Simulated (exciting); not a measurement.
**Se K-edge absorption of BeSe, all-electron BSE**

Aim: the Se K absorption edge of BeSe with the electron–hole interaction treated explicitly, and what each term of the kernel does.

Calculated with exciting sodium; X-ray absorption, core-level Bethe-Salpeter equation, exchange and statically screened direct term, Tamm-Dancoff, all-electron LAPW+lo LDA.

The database entry behind the starting cell differs from later determinations by our own check (about 1.3 % short), so it need not match the best structure at ambient conditions.

## 1. Set-up

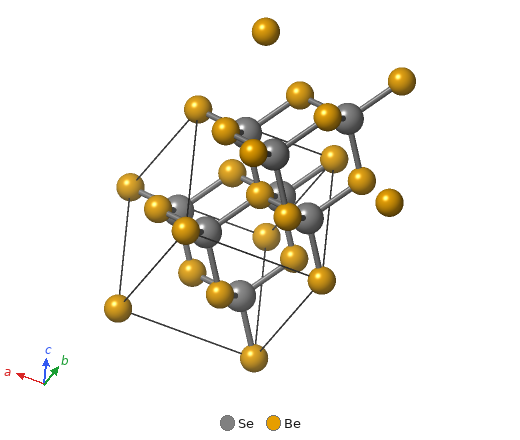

Start, viewed from a free direction; selenium grey, beryllium orange. 1×2×1 cells are drawn. This picture shows the conventional cell, with its axes. Bonds to atoms that aren't drawn are left out. Some periodic images of atoms are drawn too.

Coordinates:

```xyz
2
Lattice="0.0000 2.5350 2.5350 2.5350 0.0000 2.5350 2.5350 2.5350 0.0000" Properties=species:S:1:pos:R:3 pbc="T T T"
Se    3.8025    3.8025    3.8025
Be    0.0000    0.0000    0.0000
```

Differences between curves are given as r.m.s. difference over r.m.s. height.

## 2. Ground state

The species files are the program's own, with muffin-tin radii set in the input.

input.xml

```
<input>
  <title>BeSe</title>
  <structure speciespath="." autormt="false" epslat="1.0e-5">
    <crystal>
      <basevect>0.0000000000 4.7904557250 4.7904557250</basevect>
      <basevect>4.7904557250 0.0000000000 4.7904557250</basevect>
      <basevect>4.7904557250 4.7904557250 0.0000000000</basevect>
    </crystal>
    <species speciesfile="Se.xml" rmt="2.240">
      <atom coord="0.7500000000 0.7500000000 0.7500000000"/>
    </species>
    <species speciesfile="Be.xml" rmt="1.784">
      <atom coord="0.0000000000 0.0000000000 0.0000000000"/>
    </species>
  </structure>
  <groundstate do="fromscratch" xctype="LDA_PW" ngridk="5 5 5" rgkmax="7" gmaxvr="14" nempty="8" swidth="0.001" maxscl="100" epsengy="1e-5"/>
</input>
```

The run is started by

```console
> OMP_NUM_THREADS=1 mpirun -n 2 exciting
```

Numbers of over 12 decimals in the logs are rounded to 6 here.

What it wrote:

```text
EXCITING SODIUM started
********************************************************************************
* Ground-state run starting from atomic densities                              *
********************************************************************************
+ Starting initialization                                                      +
[... lattice and species ...]
 Spin treatment                             :    spin-unpolarised
 Number of Bravais lattice symmetries       :      48
[...]
valence-band maximum at    1      0.0000  0.0000  0.0000
     conduction-band minimum at   10      0.4000  0.4000  0.0000
+ Self-consistent loop stopped                                                 +
 STATE.OUT is written
********************************************************************************
* Groundstate module stopped                                                   *
********************************************************************************
 Total time spent (seconds)                 :        11.15
| EXCITING SODIUM stopped                                                      =
[key lines of the parts left out:]
Total energy                               :     -2441.75926830
Fermi energy                               :         0.21185172
```

Wall time 12 s (2 MPI ranks of Intel Xeon Platinum 8375C at 2.90GHz (Ice Lake), shared host).

The mesh shows a gap of 2.65 eV. Core levels (Dirac, from the valence top):

```
atom  level  energy (eV)
  Se  2s1/2      -1597.5
  Se  2p1/2      -1433.8
  Se  2p3/2      -1392.2
  Se  3s1/2       -206.1
  Se  3p1/2       -150.1
  Se  3p3/2       -144.2
  Be  1s1/2        -98.2
```

## 3. A richer basis for the empty states

Each species file gets more local orbitals, built from u and its energy derivative at 0.15 Ha and u at 0.9 Ha.

input.xml is that of step 2.

SPECIES.xml, added lines

```
<lo l="L">  <!-- L = 0, 1, 2 -->
  <wf matchingOrder="0" trialEnergy="0.1500" searchE="false"/>
  <wf matchingOrder="1" trialEnergy="0.1500" searchE="false"/>
  <wf matchingOrder="0" trialEnergy="0.9000" searchE="false"/>
</lo>
```

The run is started by

```console
> OMP_NUM_THREADS=1 mpirun -n 2 exciting
```

What it wrote:

```text
EXCITING SODIUM started
********************************************************************************
* Ground-state run starting from atomic densities                              *
********************************************************************************
+ Starting initialization                                                      +
[... lattice and species ...]
 Spin treatment                             :    spin-unpolarised
 Number of Bravais lattice symmetries       :      48
[...]
valence-band maximum at    1      0.0000  0.0000  0.0000
     conduction-band minimum at   10      0.4000  0.4000  0.0000
+ Self-consistent loop stopped                                                 +
 STATE.OUT is written
********************************************************************************
* Groundstate module stopped                                                   *
********************************************************************************
 Total time spent (seconds)                 :         9.97
| EXCITING SODIUM stopped                                                      =
[key lines of the parts left out:]
Total energy                               :     -2441.75949936
Fermi energy                               :         0.21202175
```

Wall time 12 s (2 MPI ranks).

Against the first ground state the total energy moves by -3 meV an atom and the gap by -0.01 eV.

## 4. Screening, kernels and BSE for Se atom 1

The absorber has 4 Be at 2.20 Å (tetrahedral, site symmetry -43m).

Edit input.xml of step 3 so:

```diff
@@ -15,3 +15,20 @@
   </structure>
-  <groundstate do="fromscratch" xctype="LDA_PW" ngridk="5 5 5" rgkmax="7" gmaxvr="14" nempty="8" swidth="0.001" maxscl="100" epsengy="1e-5"/>
+  <groundstate do="skip" xctype="LDA_PW" ngridk="5 5 5" rgkmax="7" gmaxvr="14" nempty="8" swidth="0.001" maxscl="100" epsengy="1e-5"/>
+  <xs xstype="BSE" ngridk="5 5 5" ngridq="5 5 5" vkloff="0.097 0.273 0.493" rgkmax="7" nempty="18" gqmax="3" lmaxapwwf="5" lmaxemat="2" broad="0.04300" tevout="true">
+    <energywindow intv="458.029 459.646" points="439"/>
+    <screening screentype="full" nempty="34"/>
+    <BSE xas="true" xasspecies="1" xasatom="1" xasedge="K" bsetype="singlet" nstlxas="1 14"/>
+    <qpointset>
+      <qpoint>0 0 0</qpoint>
+    </qpointset>
+    <plan>
+      <doonly task="xsgeneigvec"/>
+      <doonly task="writepmatxs"/>
+      <doonly task="scrgeneigvec"/>
+      <doonly task="scrwritepmat"/>
+      <doonly task="screen"/>
+      <doonly task="scrcoulint"/>
+      <doonly task="exccoulint"/>
+    </plan>
+  </xs>
 </input>
```

input.xml for the last start (plan only)

```
  <plan>
    <doonly task="bse"/>
  </plan>
```

The run is started by

```console
> OMP_NUM_THREADS=1 mpirun -n 2 exciting
> OMP_NUM_THREADS=2 exciting
```

What it wrote:

```text
| EXCITING SODIUM started for task xsgeneigvec ( 301)                          =
One-shot GS runs for BSE calculations
One-shot GS runs for k+qmt/2 grids
Info(xsgeneigvec): Generating eigenvectors for Q-point      1
Info(xsgeneigvec): Generation of eigenvectors finished
| EXCITING SODIUM started for task writepmatxs ( 320)                          =
Info(writepmatxs): Momentum matrix elements finished
| EXCITING SODIUM started for task scrgeneigvec ( 401)                         =
One-shot GS runs for BSE calculations
One-shot GS runs for k+qmt/2 grids
[...]
Info(setup_bse_block): Setting up RR part of hamiltonian
Info(setup_bse_block): Singlet spin state
Info(bse): Diagonalizing RR Hamiltonian (TDA)
Info(bse): Invoking Lapack routine ZHEEVR
      3500 eigen solutions found in the interval:
         i1=       1 i2=    3500
Info(bse): Writing excition energies and oscillator strengths to text file.
Info(makespectrum_dist): Making spectrum using formula for coupling with time reversed AR basis.
Info(makespectrum_dist): Using formalism for vanishing momentum transfer.
Info(writederived): Writing quantities derived from the macroscopic dielectric function.
Info(bselauncher): Spectrum finished for iqmt=  1
Info(bselauncher): All done for BSE type singlet
```

Wall time 18 min (2 MPI ranks).

Wall time by task: xsgeneigvec 4.3 s, writepmatxs 9.7 s, scrgeneigvec 3.5 s, scrwritepmat 2 s, screen 1.8 min, scrcoulint 6.2 min, exccoulint 9.1 min, bse 40 s.

The Se K spectrum of Se atom 1 (energy from the Kohn–Sham onset, core level to the lowest empty state found on the meshes used, 12475.48 eV; the shifted mesh sets it, since it comes nearer the band minimum than the ground-state mesh; Im ε scaled to the maximum of the singlet run; cut below the end of the band set):

```
E (eV)  Im ε
  -8.0  0.03
  -7.0  0.03
  -6.0  0.04
  -5.0  0.05
  -4.0  0.06
  -3.0  0.09
  -2.0  0.12
  -1.0  0.20
   0.0  0.38
   1.0  0.68
   2.0  0.94
   3.0  0.99
   4.0  0.90
   5.0  0.82
   6.0  0.74
   7.0  0.66
   8.0  0.62
   9.0  0.59
  10.0  0.54
  11.0  0.51
  12.0  0.49
  13.0  0.41
  14.0  0.34
  15.0  0.30
  16.0  0.27
  17.0  0.28
  18.0  0.29
```

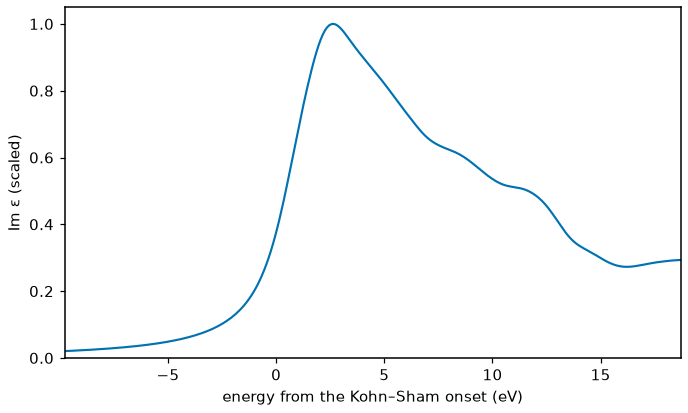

The Se K edge of Se atom 1.

Maxima (height): 2.7 eV (1.00).

The Hamiltonian has 3500 rows. The lowest groups of eigenvalues and the brightest ones, on the scale above. Core spinors bring spin-forbidden partners, so dark means forbidden by spin or by symmetry, and the shifted mesh splits states that symmetry would keep together:

```
energy (eV)  states within 10 meV  relative strength
     -0.425                     2              0.015
     -0.172                     2              0.044
     -0.084                     2              0.054
      0.097                     2               0.12
      0.143                     2              0.054
      0.174                     2              0.051
      0.972                     2               0.80
      1.047                     2               0.91
      2.119                     4               0.97
      2.546                     2               0.95
      2.687                     4               1.00
      2.721                     2               0.95
      4.927                     4               0.86
```

## 5. Independent particles

Edit input.xml of step 4 so:

```diff
@@ -19,3 +19,3 @@
     <screening screentype="full" nempty="34"/>
-    <BSE xas="true" xasspecies="1" xasatom="1" xasedge="K" bsetype="singlet" nstlxas="1 14"/>
+    <BSE xas="true" xasspecies="1" xasatom="1" xasedge="K" bsetype="IP" nstlxas="1 14"/>
     <qpointset>
@@ -24,9 +24,3 @@
     <plan>
-      <doonly task="xsgeneigvec"/>
-      <doonly task="writepmatxs"/>
-      <doonly task="scrgeneigvec"/>
-      <doonly task="scrwritepmat"/>
-      <doonly task="screen"/>
-      <doonly task="scrcoulint"/>
-      <doonly task="exccoulint"/>
+      <doonly task="bse"/>
     </plan>
```

The run is started by

```console
> OMP_NUM_THREADS=2 exciting
```

What it wrote:

```text
| EXCITING SODIUM started for task bse ( 445)                                  =
Info(bselauncher): Init time:    0.442219
Info(bselauncher): Setting up and diagonalizing BSE Hamiltonian.
Info(bselauncher): Using momentum transfer vectors from list :   1 to  1
Info(bselauncher): Distributing qmt-points over   1 processes.
Info(bselauncher): BSE type: IP
Info(bselauncher): Momentum transfer list index: iqmt=  1
Info(bselauncher): Momentum transfer: vqmtl=   0.000   0.000   0.000
Info(bse): Inspecting occupations...
Info(setranges_modxs): Number of non-reduced k-points:      125
[...]
highest unoccupied state:  23
  Opening gap with a scissor of:      0.000/H      0.000/eV
Info(select_transitions): Number of participating transitions:    3500
Info(bse): Selecting transitions...
Info(bse):bsegap (eV): 12475.481275
Info(bse): IP requested, nothing much to do
Info(bse): Writing excition energies and oscillator strengths to text file.
Info(makespectrum_dist): Making spectrum using formula for coupling with time reversed AR basis.
Info(makespectrum_dist): Using formalism for vanishing momentum transfer.
Info(writederived): Writing quantities derived from the macroscopic dielectric function.
Info(bselauncher): Spectrum finished for iqmt=  1
Info(bselauncher): All done for BSE type IP
```

The job ended after 1.5 s (2 threads).

Maxima (height): 6.7 eV (0.74) and 13.0 eV (0.68). Against the singlet run the r.m.s. difference is 45 %. Moving the earlier curve by +3.0 eV leaves 19 %. The highest maximum lies at 6.7 eV (0.74), against 2.7 eV (1.00).

## 6. Exchange alone

Edit input.xml of step 5 so:

```diff
@@ -19,3 +19,3 @@
     <screening screentype="full" nempty="34"/>
-    <BSE xas="true" xasspecies="1" xasatom="1" xasedge="K" bsetype="IP" nstlxas="1 14"/>
+    <BSE xas="true" xasspecies="1" xasatom="1" xasedge="K" bsetype="RPA" nstlxas="1 14"/>
     <qpointset>
```

The run is started by

```console
> OMP_NUM_THREADS=2 exciting
```

What it wrote:

```text
| EXCITING SODIUM started for task bse ( 445)                                  =
Info(bselauncher): Init time:    0.438414
Info(bselauncher): Setting up and diagonalizing BSE Hamiltonian.
Info(bselauncher): Using momentum transfer vectors from list :   1 to  1
Info(bselauncher): Distributing qmt-points over   1 processes.
Info(bselauncher): BSE type: RPA
Info(bselauncher): Momentum transfer list index: iqmt=  1
Info(bselauncher): Momentum transfer: vqmtl=   0.000   0.000   0.000
Info(bse): Inspecting occupations...
Info(setranges_modxs): Number of non-reduced k-points:      125
[...]
Info(setup_bse_block): Setting up RR part of hamiltonian
Info(setup_bse_block): Using RPA approximation
Info(bse): Diagonalizing RR Hamiltonian (TDA)
Info(bse): Invoking Lapack routine ZHEEVR
      3500 eigen solutions found in the interval:
         i1=       1 i2=    3500
Info(bse): Writing excition energies and oscillator strengths to text file.
Info(makespectrum_dist): Making spectrum using formula for coupling with time reversed AR basis.
Info(makespectrum_dist): Using formalism for vanishing momentum transfer.
Info(writederived): Writing quantities derived from the macroscopic dielectric function.
Info(bselauncher): Spectrum finished for iqmt=  1
Info(bselauncher): All done for BSE type RPA
```

Wall time 39 s (2 threads).

Maxima (height): 6.7 eV (0.74) and 13.0 eV (0.68). The spectrum is that of the independent-particle run within 1 %.

## 7. Direct term alone

Edit input.xml of step 6 so:

```diff
@@ -19,3 +19,3 @@
     <screening screentype="full" nempty="34"/>
-    <BSE xas="true" xasspecies="1" xasatom="1" xasedge="K" bsetype="RPA" nstlxas="1 14"/>
+    <BSE xas="true" xasspecies="1" xasatom="1" xasedge="K" bsetype="triplet" nstlxas="1 14"/>
     <qpointset>
```

The run is started by

```console
> OMP_NUM_THREADS=2 exciting
```

What it wrote:

```text
| EXCITING SODIUM started for task bse ( 445)                                  =
Info(bselauncher): Init time:    0.437352
Info(bselauncher): Setting up and diagonalizing BSE Hamiltonian.
Info(bselauncher): Using momentum transfer vectors from list :   1 to  1
Info(bselauncher): Distributing qmt-points over   1 processes.
Info(bselauncher): BSE type: triplet
Info(bselauncher): Momentum transfer list index: iqmt=  1
Info(bselauncher): Momentum transfer: vqmtl=   0.000   0.000   0.000
Info(bse): Inspecting occupations...
[...]
Info(setup_bse_block): Setting up RR part of hamiltonian
Info(setup_bse_block): Triplet spin state
Info(bse): Diagonalizing RR Hamiltonian (TDA)
Info(bse): Invoking Lapack routine ZHEEVR
      3500 eigen solutions found in the interval:
         i1=       1 i2=    3500
Info(bse): Writing excition energies and oscillator strengths to text file.
Info(makespectrum_dist): Making spectrum using formula for coupling with time reversed AR basis.
Info(makespectrum_dist): Using formalism for vanishing momentum transfer.
Info(writederived): Writing quantities derived from the macroscopic dielectric function.
Info(bselauncher): Spectrum finished for iqmt=  1
Info(bselauncher): All done for BSE type triplet
```

Run time: 39 s. Hardware: 2 threads.

Maxima (height): 2.7 eV (1.00). The spectrum is that of the singlet run within 1 %.

## 8. Another input

In this try the input is made faulty on purpose, to show what that does.

Edit input.xml of step 7 so:

```diff
@@ -16,6 +16,6 @@
   <groundstate do="skip" xctype="LDA_PW" ngridk="5 5 5" rgkmax="7" gmaxvr="14" nempty="8" swidth="0.001" maxscl="100" epsengy="1e-5"/>
-  <xs xstype="BSE" ngridk="5 5 5" ngridq="5 5 5" vkloff="0.097 0.273 0.493" rgkmax="7" nempty="18" gqmax="3" lmaxapwwf="5" lmaxemat="2" broad="0.04300" tevout="true">
+  <xs xstype="BSE" ngridk="5 5 5" ngridq="5 5 5" vkloff="0.097 0.273 0.493" rgkmax="7" nempty="18" gqmax="0.6" lmaxapwwf="5" lmaxemat="2" broad="0.04300" tevout="true">
     <energywindow intv="458.029 459.646" points="439"/>
     <screening screentype="full" nempty="34"/>
-    <BSE xas="true" xasspecies="1" xasatom="1" xasedge="K" bsetype="triplet" nstlxas="1 14"/>
+    <BSE xas="true" xasspecies="1" xasatom="1" xasedge="K" bsetype="singlet" nstlxas="1 14"/>
     <qpointset>
@@ -24,3 +24,6 @@
     <plan>
-      <doonly task="bse"/>
+      <doonly task="xsgeneigvec"/>
+      <doonly task="screen"/>
+      <doonly task="scrcoulint"/>
+      <doonly task="exccoulint"/>
     </plan>
```

The run is started by

```console
> OMP_NUM_THREADS=1 mpirun -n 2 exciting
```

What it wrote:

```text
| EXCITING SODIUM started for task xsgeneigvec ( 301)                          =
One-shot GS runs for BSE calculations
One-shot GS runs for k+qmt/2 grids
Info(xsgeneigvec): Generating eigenvectors for Q-point      1
Info(xsgeneigvec): Generation of eigenvectors finished
| EXCITING SODIUM started for task screen ( 430)                               =
Info(screenlauncher): Calculating screening for unshifted q-grid.
Info(screenlauncher): Number of q points:      14
Info(screenlauncher): lowest (partially)  unoccupied state:     10
Info(screenlauncher): highest (partially) occupied state  :      9
Info(screenlauncher): number of occupied states considered:    9
Info(screenlauncher): number of unoccupied states considered:   35
Info(screenlauncher): Starting loop over q-points
malloc(): unaligned tcache chunk detected
Program received signal SIGABRT: Process abort signal.
signal 6 (Aborted).
```

Run time: 28 s. Hardware: 2 MPI ranks.

The run ended with an error.

What this input changed: cutoff of the kernels (bohr⁻¹) from 3 to 0.6.

(Part 1 of 2 ends here.)

[Banner, clock and machine lines of the logs are left out without a mark of their own.]

[Logs are printed without paths, hosts, clocks, repeated set-up lines and the standing remarks that a program may print on its own settings, such as how far it seeks lower states.]

[Hosts, paths, dates, database ids (printed as entryN), source tags and the programs' standing remarks are cut or masked in the printed files.]
